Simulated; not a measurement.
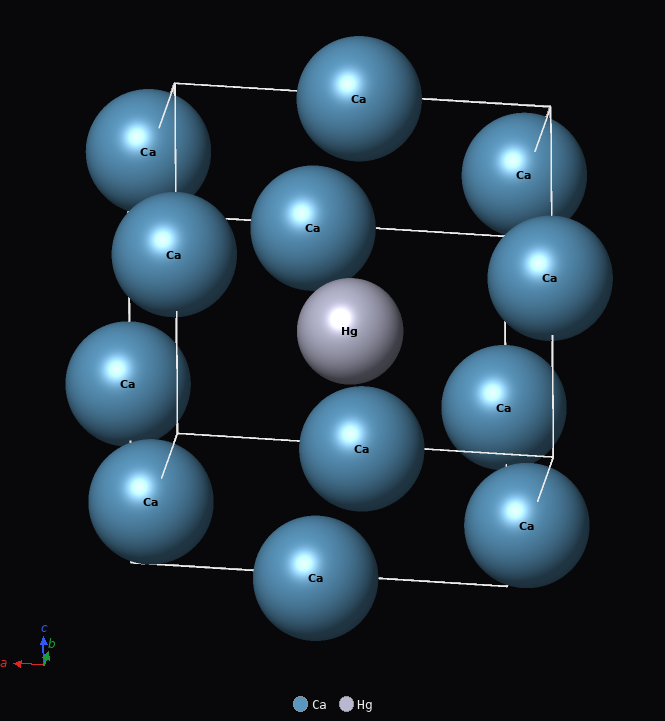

Spheres-only representation of a periodic structure, projected from a general direction. One simulation cell is framed, with atoms on its boundary repeated.

Here is the input:
```yaml
crystal:
  lattice:
    - [5.2694601402, -0.2040074, 0.1427541782]
    - [-0.2040074, 5.2694601402, -0.1427541782]
    - [0.1427541782, -0.1427541782, 5.3371395951]
  atoms:
    - { symbol: Ca, position: [0.508786094, -0.0081264488, -0.0079440872] }
    - { symbol: Ca, position: [0.0045511475, -0.0045511475, 0.512189631] }
    - { symbol: Ca, position: [0.0081264488, 0.491213906, -0.0079440872] }
    - { symbol: Hg, position: [0.4785363098, 0.5214636902, 0.5036985434] }
basis:
  ecutwfc: 420
kpoints:
  mp_grid: { grid: [8, 8, 8] }
hamiltonian:
  xc: pbe
scf:
  occupations: { method: gaussian, width: 0.1 }
output:
  forces: true
  stress: true
  eigenvalues: true
```

Calculation details: DFT PBE, scalar-relativistic, plane waves, PAW; plane-wave cutoff 420 eV, an 8×8×8 mesh of k-points, Gaussian smearing of 0.1 eV, no spin polarisation.

> What does the calculation say: metal or gapped?

A metal: bands cross the Fermi level.

> Would the cell expand or shrink if it could?

The computed pressure is -1.6 GPa (stretched: it would shrink).

The initial geometry was a structure listed in the Materials Project. The cell was then strained or its atoms displaced on purpose. The program was used for an electronic-structure calculation on it.

The PBE single point behind this (4 atoms in its input) needed 53 s of wall time on one thread (processor not recorded). The program was a development build.
